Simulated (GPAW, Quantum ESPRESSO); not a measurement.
Consider YOF (R-3m).

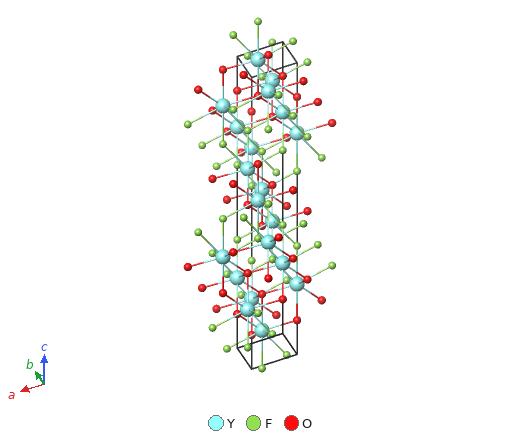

The structure (yttrium teal, fluorine green, oxygen red). 1×2×1 conventional cells are drawn. Some periodic images of atoms are drawn too.

```xyz
6
Lattice="1.8985 1.0961 6.2967 -1.8985 1.0961 6.2967 0.0000 -2.1922 6.2967" Properties=species:S:1:pos:R:3 pbc="T T T"
Y     0.0000    0.0000   14.3337
Y     0.0000    0.0000    4.5563
F     0.0000    0.0000   11.8629
F     0.0000    0.0000    7.0271
O     0.0000    0.0000   16.6799
O     0.0000    0.0000    2.2101
```

Absorber: atom 5, with 3 Y at 2.24 Å and 1 Y at 2.35 Å (distorted tetrahedral, site symmetry 3m). Method: GPAW, LDA, full core hole (charged cell), 18-atom cell with 6.6 Å between holes, 4×4×3 k points, dipole transitions, Gaussian full width 0.9 eV up to 4 eV, rising linearly to 3.5 eV at 25 eV.

What does the O K edge look like?

Main maxima up to 24 eV above the zero (height): 0.7 eV (1.53), 4.3 eV (2.76), 8.6 eV (1.03), 10.9 eV (1.08) and 19.5 eV (0.87). A K edge sees empty p states; the first features are O p mixed into the empty d states of the Y neighbours, and the broad ones above probably into the cations' higher empty bands. The total-energy difference plus the lowest empty eigenvalue puts the zero at 535.52 eV. One term is added: -8.83 eV, since the hole is spin-paired here and a spin-polarised one costs that much less in the free atom (computed apart). The photon energy is then 526.69 eV. The functional and the charged cell's background leave an error in such absolute values: in the free atom LDA prices this hole 4.1 eV below PBE (computed apart), and PBE is itself good to a few eV.

The O K spectrum (energy from the lowest empty level; intensity scaled to a mean of 1 over the first 20 eV; polarised curves are means over the symmetry-equivalent atoms):

```tsv
E (eV)	isotropic	ε ⊥ c	ε ∥ c
-2.0	0.00	0.00	0.00
-0.5	0.09	0.12	0.03
1.0	1.41	1.15	1.93
2.5	1.03	1.01	1.06
4.0	2.56	2.71	2.25
5.5	1.02	1.16	0.72
7.0	0.45	0.40	0.56
8.5	1.03	1.20	0.69
10.0	0.99	0.95	1.06
11.5	1.03	1.01	1.06
13.0	0.83	0.74	1.00
14.5	0.76	0.76	0.75
16.0	0.66	0.66	0.67
17.5	0.69	0.73	0.60
19.0	0.85	0.87	0.80
20.5	0.78	0.70	0.95
22.0	0.57	0.48	0.73
23.5	0.54	0.49	0.63
25.0	0.58	0.58	0.57
26.5	0.73	0.81	0.59
28.0	0.94	1.03	0.76
29.5	0.94	1.01	0.82
31.0	0.92	0.97	0.80
```

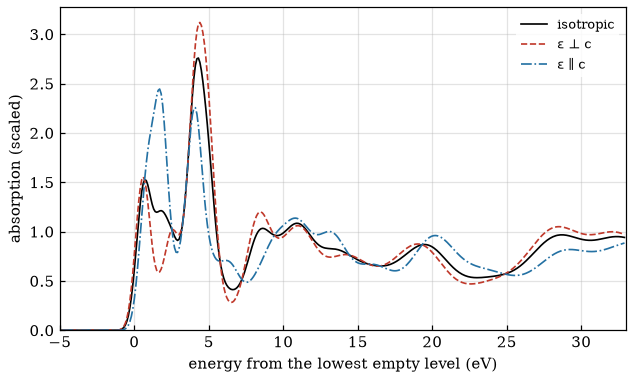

The O K edge.

The mesh is coarse (0.33 Å⁻¹ between points), so small maxima may be mesh ripples. Lifetime broadening is put in by hand, and intensities beyond about 20 eV depend on it and on the partial waves; weight that the partial waves miss at high energy is lost. The structure is a published determination, not relaxed.

Run times and hardware (GPAW, LDA, YOF, cutoff 500 eV), all on 4 MPI ranks of Arm Neoverse V2, shared host:

| run | atoms | k-mesh | spectrum's k-mesh | empty bands | core hole | wall time |
| --- | --- | --- | --- | --- | --- | --- |
| SCF | 6 | 8×8×8 | – | – | – | 2.1 min |
| core-level spectrum | 18 | 3×3×3 | 4×4×3 | 173 | FCH | 5 min |

[Banner, clock and machine lines of the logs are left out without a mark of their own.]

[Logs are printed without paths, hosts, clocks, repeated set-up lines and the standing remarks that a program may print on its own settings, such as how far it seeks lower states.]

[Hosts, paths, dates, database ids (printed as entryN), source tags and the programs' standing remarks are cut or masked in the printed files.]

[Lists of maxima count a maximum above −3 eV only where it reaches 4 % of the highest in the window and stands out from its surroundings by 2 % of it (1.5 % where it reaches 55 %); shoulders and weaker maxima are passed over, and of the rest the first, up to two pre-edge ones and the few strongest are named.]

[This study's Quantum ESPRESSO runs used version 7.5.]
